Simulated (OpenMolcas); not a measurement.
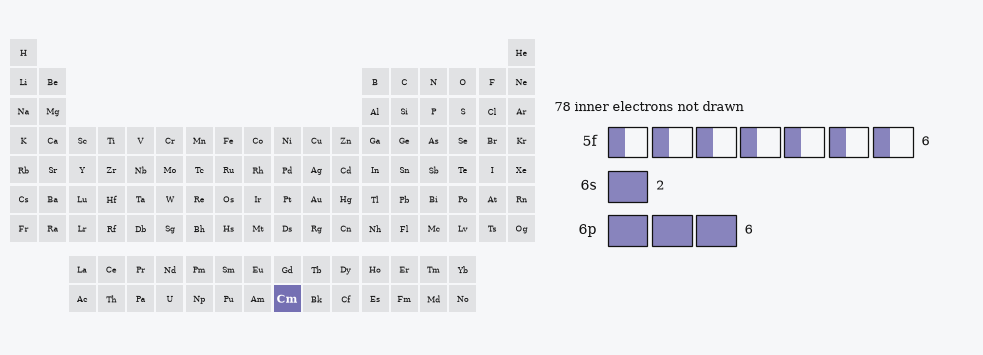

Left, the place of curium in the periodic table; right, the outer shells of the leading configuration of the lowest level: a box for each of the 2l + 1 orbitals, shaded by the share of the shell that is filled, with the electron count at the right.

# Cm⁴⁺: multiconfigurational calculation (part 1 of 2)

Cm⁴⁺, among 8 point charges of −0.5 e at 2.22 Å, hexagonal bipyramid (D6h), axial distortion 1.02, whose field is part of the energies. Computed at this level: state-averaged CASSCF, active space 6 electrons in the shell 5f, basis ANO-RCC-VTZP, DKH2 scalar Hamiltonian, spin-orbit coupling by RASSI with atomic mean-field integrals (OpenMolcas).

## Input
```
&GATEWAY
Coord
1

Cm 0.0 0.0 0.0
Basis=ANO-RCC-VTZP
Group=XYZ
NoMove
AngMom=0.0 0.0 0.0
AMFI
XField
4 Angstrom 0
2.220000 0.000000 0.000000 -0.500000
1.110000 1.922576 0.000000 -0.500000
1.110000 -1.922576 0.000000 -0.500000
0.000000 0.000000 2.264400 -0.500000
&SEWARD
&RASSCF
FileOrb=start.orb
Symmetry=1
Spin=7
nActEl=6 0 0
Inactive=21 22
Ras2=0 7
CIRoot=7 7 1
SDav=7
CIMx=300
Iter=120 100
PrWF=0.3
OrbListing=Nothing
MaxOrb=0
>>> COPY $Project.JobIph JOB001
&RASSCF
FileOrb=start.orb
Symmetry=1
Spin=5
nActEl=6 0 0
Inactive=21 22
Ras2=0 7
CIRoot=140 140 1
SDav=140
CIMx=300
Iter=120 100
PrWF=0.3
OrbListing=Nothing
MaxOrb=0
CIOnly
>>> COPY $Project.JobIph JOB002
&RASSCF
FileOrb=start.orb
Symmetry=1
Spin=3
nActEl=6 0 0
Inactive=21 22
Ras2=0 7
CIRoot=162 162 1
SDav=588
CIMx=300
Iter=120 100
PrWF=0.3
OrbListing=Nothing
MaxOrb=0
CIOnly
>>> COPY $Project.JobIph JOB003
&RASSCF
FileOrb=start.orb
Symmetry=1
Spin=1
nActEl=6 0 0
Inactive=21 22
Ras2=0 7
CIRoot=162 162 1
SDav=490
CIMx=300
Iter=120 100
PrWF=0.3
OrbListing=Nothing
MaxOrb=0
CIOnly
>>> COPY $Project.JobIph JOB004
&RASSI
NrOfJobIphs=3 7 90 73
1 2 3 4 5 6 7
1 2 3 4 5 6 7 8 9 10 11 12 13 14 15 16 17 18 19 20 21 22 23 24 25 26 27
28 29 30 31 32 33 34 35 36 37 38 39 40 41 42 43 44 45 46 47 48 49 50 51
52 53 54 55 56 57 58 59 60 61 62 63 64 65 66 67 68 69 70 71 72 73 74 75
76 77 78 79 80 81 82 83 84 85 86 87 88 89 90
1 2 3 4 5 6 7 8 9 10 11 12 13 14 15 16 17 18 19 20 21 22 23 24 25 26 27
28 29 30 31 32 33 34 35 36 37 38 39 40 41 42 43 44 45 46 47 48 49 50 51
52 53 54 55 56 57 58 59 60 61 62 63 64 65 66 67 68 69 70 71 72 73
IphNames
JOB001
JOB002
JOB003
EJob
SpinOrbit
DIPRint=1.0
SOCoupling=1000.0
Subsets=2
Property=9
'ANGMOM' 1 'ANGMOM' 2 'ANGMOM' 3 'MLTPL  1' 1 'MLTPL  1' 2 'MLTPL  1' 3
'AMFI' 1 'AMFI' 2 'AMFI' 3
SOProperty=3
'ANGMOM' 1 'ANGMOM' 2 'ANGMOM' 3
```

The file start.orb holds starting orbitals from an earlier step. A driver script formed the levels outside the program, from RASSI's spin-orbit matrix and the active-space energies, averaged over the components of each term or state.

Hardware: 1 thread of Arm Neoverse V2, 24 GiB of memory available, shared host.

Run as:
```bash
OMP_NUM_THREADS=1 MOLCAS_MEM=2252 MOLCAS_PROJECT=a pymolcas a.inp > a.log  # once for each step of the input, in one work folder
```

## Log (extracts)
```
--- SEWARD ---
Basis set label: CM.ANO-RCC...9S8P6D4F2G1H.

      Electronic valence basis set:
      ------------------
      Associated Effective Charge  96.000000 au
      Associated Actual Charge     96.000000 au
      Nuclear Model: Point charge

      Shell  nPrim  nBasis  Cartesian Spherical Contaminant
         s      26       9        X
         p      23       8        X
         d      17       6                 X
         f      13       4                 X
         g       5       2                 X
         h       3       1                 X
                  Relativistic Douglas-Kroll-Hess integrals:
                    - DKH order of Hamiltonian: 2
                    - DKH order of Properties : 0
                  Atomic mean-field integrals
--- RASSCF ---
Wave function specifications:
      -----------------------------

      Number of closed shell electrons          86
      Number of electrons in active shells       6
      Max number of holes in RAS1 space          0
      Max nr of electrons in RAS3 space          0
      Number of inactive orbitals               43
      Number of active orbitals                  7
      Number of secondary orbitals              70
      Spin quantum number                      3.0
      State symmetry                             1
Orbital specifications:
      -----------------------

      Symmetry species                           1   2
                                                ag  au
      Frozen orbitals                            0   0
      Inactive orbitals                         21  22
      Active orbitals                            0   7
      RAS1 orbitals                              0   0
      RAS2 orbitals                              0   7
      RAS3 orbitals                              0   0
      Secondary orbitals                        36  34
      Deleted orbitals                           0   0
      Number of basis functions                 57  63
      Number of CSFs                             7
      Number of root(s) required                 7
      Iter CI   SX   CI       RASSCF       Energy    max ROT     max BLB   max BLB  Level Ln srch  Step   QN
          iter iter root      energy       change     param      element    value   shift minimum  type update
 Nr of preliminary CI iterations:   1
      Total energies have been shifted. Add               -31000.00 au
        1   1   10    0  -192.08332996    0.00E+00   1.08E-01*  21  22 1  4.05E-01*  0.00   0.00    SX    NO
        2   1   12    0  -192.25609396   -1.73E-01*  5.86E-02   21  24 1 -1.85E-01*  0.00   0.00    SX    NO
        3   1   11    0  -192.28148572   -2.54E-02*  4.45E-02   21  24 1  1.15E-01*  0.00   0.00    SX    NO
        4   1   11    0  -192.29419466   -1.27E-02*  3.40E-02   21  24 1 -8.76E-02*  0.00   0.00    SX    NO
        5   1   11    0  -192.30000350   -5.81E-03*  1.36E-02   21  24 1  6.47E-02*  0.00   0.57    LS   YES
        6   1    9    0  -192.30813970   -8.14E-03*  1.89E-03   18  32 1 -3.94E-03*  0.00   1.08    QN   YES
        7   1    8    0  -192.30819377   -5.41E-05* -1.76E-04   28  51 2 -2.25E-04*  0.00   0.96    QN   YES
        8   1    7    0  -192.30819410   -3.26E-07*  5.96E-05   15  24 1  6.35E-05   0.00   0.88    QN   YES
        9   1    6    0  -192.30819411   -1.25E-08*  1.27E-05   25  31 2 -9.79E-06   0.00   0.89    QN   YES
       10   1    5    0  -192.30819411   -6.73E-10   1.26E-06   15  51 2  3.94E-06   0.00   0.86    QN   YES
      Convergence after 10 iterations
       11   1    5    0  -192.30819411    4.73E-11   1.26E-06   22  26 2  4.07E-07   0.00   0.86    QN   YES
      Natural orbitals and occupation numbers for root  1
      sym 2:   1.000000   1.000000   1.000000   1.000000   1.000000   1.000000  -0.000000
      Natural orbitals and occupation numbers for root  2
      sym 2:   0.000000   1.000000   1.000000   1.000000   1.000000   1.000000   1.000000
      Natural orbitals and occupation numbers for root  3
      sym 2:   1.000000   1.000000   1.000000  -0.000000   1.000000   1.000000   1.000000
::    RASSCF root number  1 Total energy: -31192.31157595
::    RASSCF root number  2 Total energy: -31192.31082067
::    RASSCF root number  3 Total energy: -31192.30711069
::    RASSCF root number  4 Total energy: -31192.30706792
::    RASSCF root number  5 Total energy: -31192.30706792
::    RASSCF root number  6 Total energy: -31192.30685783
::    RASSCF root number  7 Total energy: -31192.30685783
--- RASSCF ---
Wave function specifications:
      -----------------------------

      Number of closed shell electrons          86
      Number of electrons in active shells       6
      Max number of holes in RAS1 space          0
      Max nr of electrons in RAS3 space          0
      Number of inactive orbitals               43
      Number of active orbitals                  7
      Number of secondary orbitals              70
      Spin quantum number                      2.0
      State symmetry                             1
Orbital specifications:
      -----------------------

      Symmetry species                           1   2
                                                ag  au
      Frozen orbitals                            0   0
      Inactive orbitals                         21  22
      Active orbitals                            0   7
      RAS1 orbitals                              0   0
      RAS2 orbitals                              0   7
      RAS3 orbitals                              0   0
      Secondary orbitals                        36  34
      Deleted orbitals                           0   0
      Number of basis functions                 57  63
      Number of CSFs                           140
      Number of root(s) required               140
      Iter CI   SX   CI       RASSCF       Energy    max ROT     max BLB   max BLB  Level Ln srch  Step   QN
          iter iter root      energy       change     param      element    value   shift minimum  type update
 Nr of preliminary CI iterations:   1
        1   1    0    0-31192.13007355    0.00E+00   0.00E+00   27  43 2 -1.19E-02*  0.00   0.00    SX    NO
      Natural orbitals and occupation numbers for root  1
      sym 2:   0.794716   0.841515   0.906472   0.919273   0.899215   0.915149   0.723661
      Natural orbitals and occupation numbers for root  2
      sym 2:   0.794495   0.917715   0.902619   0.916761   0.903228   0.841461   0.723721
      Natural orbitals and occupation numbers for root  3
      sym 2:   0.892239   0.912851   0.789709   0.763645   0.919380   0.918389   0.803787
::    RASSCF root number  1 Total energy: -31192.21650108
::    RASSCF root number  2 Total energy: -31192.21650108
::    RASSCF root number  3 Total energy: -31192.21634317
::    RASSCF root number  4 Total energy: -31192.21634317
::    RASSCF root number  5 Total energy: -31192.21553874
::    RASSCF root number  6 Total energy: -31192.20626057
::    RASSCF root number  7 Total energy: -31192.20626057
::    RASSCF root number  8 Total energy: -31192.20614119
::    RASSCF root number  9 Total energy: -31192.20610354
::    RASSCF root number 10 Total energy: -31192.20598225
::    RASSCF root number 11 Total energy: -31192.20598225
::    RASSCF root number 12 Total energy: -31192.20565198
::    RASSCF root number 13 Total energy: -31192.20532641
::    RASSCF root number 14 Total energy: -31192.20524813
::    RASSCF root number 15 Total energy: -31192.20524813
::    RASSCF root number 16 Total energy: -31192.20500925
::    RASSCF root number 17 Total energy: -31192.20500925
::    RASSCF root number 18 Total energy: -31192.20468839
::    RASSCF root number 19 Total energy: -31192.20468839
::    RASSCF root number 20 Total energy: -31192.20458451
::    RASSCF root number 21 Total energy: -31192.20319678
::    RASSCF root number 22 Total energy: -31192.20319678
::    RASSCF root number 23 Total energy: -31192.20137493
::    RASSCF root number 24 Total energy: -31192.20137493
::    RASSCF root number 25 Total energy: -31192.19975154
::    RASSCF root number 26 Total energy: -31192.19955072
::    RASSCF root number 27 Total energy: -31192.19939204
::    RASSCF root number 28 Total energy: -31192.19927857
::    RASSCF root number 29 Total energy: -31192.19927857
::    RASSCF root number 30 Total energy: -31192.19913983
--- RASSCF ---
Wave function specifications:
      -----------------------------

      Number of closed shell electrons          86
      Number of electrons in active shells       6
      Max number of holes in RAS1 space          0
      Max nr of electrons in RAS3 space          0
      Number of inactive orbitals               43
      Number of active orbitals                  7
      Number of secondary orbitals              70
      Spin quantum number                      1.0
      State symmetry                             1
Orbital specifications:
      -----------------------

      Symmetry species                           1   2
                                                ag  au
      Frozen orbitals                            0   0
      Inactive orbitals                         21  22
      Active orbitals                            0   7
      RAS1 orbitals                              0   0
      RAS2 orbitals                              0   7
      RAS3 orbitals                              0   0
      Secondary orbitals                        36  34
      Deleted orbitals                           0   0
      Number of basis functions                 57  63
      Number of CSFs                           588
      Number of root(s) required               162
      Iter CI   SX   CI       RASSCF       Energy    max ROT     max BLB   max BLB  Level Ln srch  Step   QN
          iter iter root      energy       change     param      element    value   shift minimum  type update
 Nr of preliminary CI iterations:   1
        1   1    0    0-31192.12049862    0.00E+00   0.00E+00   27  43 2 -1.38E-02*  0.00   0.00    SX    NO
      Natural orbitals and occupation numbers for root  1
      sym 2:   0.877307   0.876431   0.857353   0.876335   0.857353   0.876431   0.778790
      Natural orbitals and occupation numbers for root  2
      sym 2:   0.895691   0.879642   0.865294   0.857897   0.865831   0.874150   0.761496
      Natural orbitals and occupation numbers for root  3
      sym 2:   0.895692   0.877418   0.865658   0.857511   0.865466   0.876760   0.761495
::    RASSCF root number  1 Total energy: -31192.13949479
::    RASSCF root number  2 Total energy: -31192.13934490
::    RASSCF root number  3 Total energy: -31192.13934490
::    RASSCF root number  4 Total energy: -31192.13916117
::    RASSCF root number  5 Total energy: -31192.13913273
::    RASSCF root number  6 Total energy: -31192.13913273
::    RASSCF root number  7 Total energy: -31192.13906152
::    RASSCF root number  8 Total energy: -31192.13906152
::    RASSCF root number  9 Total energy: -31192.13901319
::    RASSCF root number 10 Total energy: -31192.13842444
::    RASSCF root number 11 Total energy: -31192.13830976
::    RASSCF root number 12 Total energy: -31192.13830976
::    RASSCF root number 13 Total energy: -31192.13805091
::    RASSCF root number 14 Total energy: -31192.13805091
::    RASSCF root number 15 Total energy: -31192.13776071
::    RASSCF root number 16 Total energy: -31192.13771191
::    RASSCF root number 17 Total energy: -31192.13738926
::    RASSCF root number 18 Total energy: -31192.13738926
::    RASSCF root number 19 Total energy: -31192.13698319
::    RASSCF root number 20 Total energy: -31192.13698319
::    RASSCF root number 21 Total energy: -31192.13652616
::    RASSCF root number 22 Total energy: -31192.13652504
::    RASSCF root number 23 Total energy: -31192.13616148
::    RASSCF root number 24 Total energy: -31192.13616148
::    RASSCF root number 25 Total energy: -31192.13609271
::    RASSCF root number 26 Total energy: -31192.13609271
::    RASSCF root number 27 Total energy: -31192.13427964
::    RASSCF root number 28 Total energy: -31192.13421297
::    RASSCF root number 29 Total energy: -31192.13421297
::    RASSCF root number 30 Total energy: -31192.13420353
--- RASSCF ---
Wave function specifications:
      -----------------------------

      Number of closed shell electrons          86
      Number of electrons in active shells       6
      Max number of holes in RAS1 space          0
      Max nr of electrons in RAS3 space          0
      Number of inactive orbitals               43
      Number of active orbitals                  7
      Number of secondary orbitals              70
      Spin quantum number                      0.0
      State symmetry                             1
Orbital specifications:
      -----------------------

      Symmetry species                           1   2
                                                ag  au
      Frozen orbitals                            0   0
      Inactive orbitals                         21  22
      Active orbitals                            0   7
      RAS1 orbitals                              0   0
      RAS2 orbitals                              0   7
      RAS3 orbitals                              0   0
      Secondary orbitals                        36  34
      Deleted orbitals                           0   0
      Number of basis functions                 57  63
      Number of CSFs                           490
      Number of root(s) required               162
      Iter CI   SX   CI       RASSCF       Energy    max ROT     max BLB   max BLB  Level Ln srch  Step   QN
          iter iter root      energy       change     param      element    value   shift minimum  type update
 Nr of preliminary CI iterations:   1
        1   1    0    0-31192.07794613    0.00E+00   0.00E+00   27  43 2 -1.64E-02*  0.00   0.00    SX    NO
      Natural orbitals and occupation numbers for root  1
      sym 2:   0.840723   1.082908   0.749040   1.089337   0.749042   1.082908   0.406042
      Natural orbitals and occupation numbers for root  2
      sym 2:   0.915561   1.139058   0.605245   1.024396   0.984595   1.010655   0.320489
      Natural orbitals and occupation numbers for root  3
      sym 2:   0.796348   0.976680   1.000559   1.096173   0.751156   1.101257   0.277827
::    RASSCF root number  1 Total energy: -31192.10607939
::    RASSCF root number  2 Total energy: -31192.10603747
::    RASSCF root number  3 Total energy: -31192.10603747
::    RASSCF root number  4 Total energy: -31192.10593181
::    RASSCF root number  5 Total energy: -31192.10593181
::    RASSCF root number  6 Total energy: -31192.10585836
::    RASSCF root number  7 Total energy: -31192.10514672
::    RASSCF root number  8 Total energy: -31192.10505904
::    RASSCF root number  9 Total energy: -31192.10498961
::    RASSCF root number 10 Total energy: -31192.10498961
::    RASSCF root number 11 Total energy: -31192.10463903
::    RASSCF root number 12 Total energy: -31192.10463903
::    RASSCF root number 13 Total energy: -31192.10423547
::    RASSCF root number 14 Total energy: -31192.10418034
::    RASSCF root number 15 Total energy: -31192.10375191
::    RASSCF root number 16 Total energy: -31192.10375191
::    RASSCF root number 17 Total energy: -31192.10331722
::    RASSCF root number 18 Total energy: -31192.10331722
::    RASSCF root number 19 Total energy: -31192.10295584
::    RASSCF root number 20 Total energy: -31192.10295095
::    RASSCF root number 21 Total energy: -31192.10284836
::    RASSCF root number 22 Total energy: -31192.10284824
::    RASSCF root number 23 Total energy: -31192.10272170
::    RASSCF root number 24 Total energy: -31192.10272170
::    RASSCF root number 25 Total energy: -31192.10267669
::    RASSCF root number 26 Total energy: -31192.10267669
::    RASSCF root number 27 Total energy: -31192.09902581
::    RASSCF root number 28 Total energy: -31192.09899445
::    RASSCF root number 29 Total energy: -31192.09899445
::    RASSCF root number 30 Total energy: -31192.09894825
```

(Continued in part 2.) Outcome of the run: converged.

The OpenMolcas run behind this needed 93 s on one thread of Arm Neoverse V2. The machine was shared with other jobs, which can slow a run.
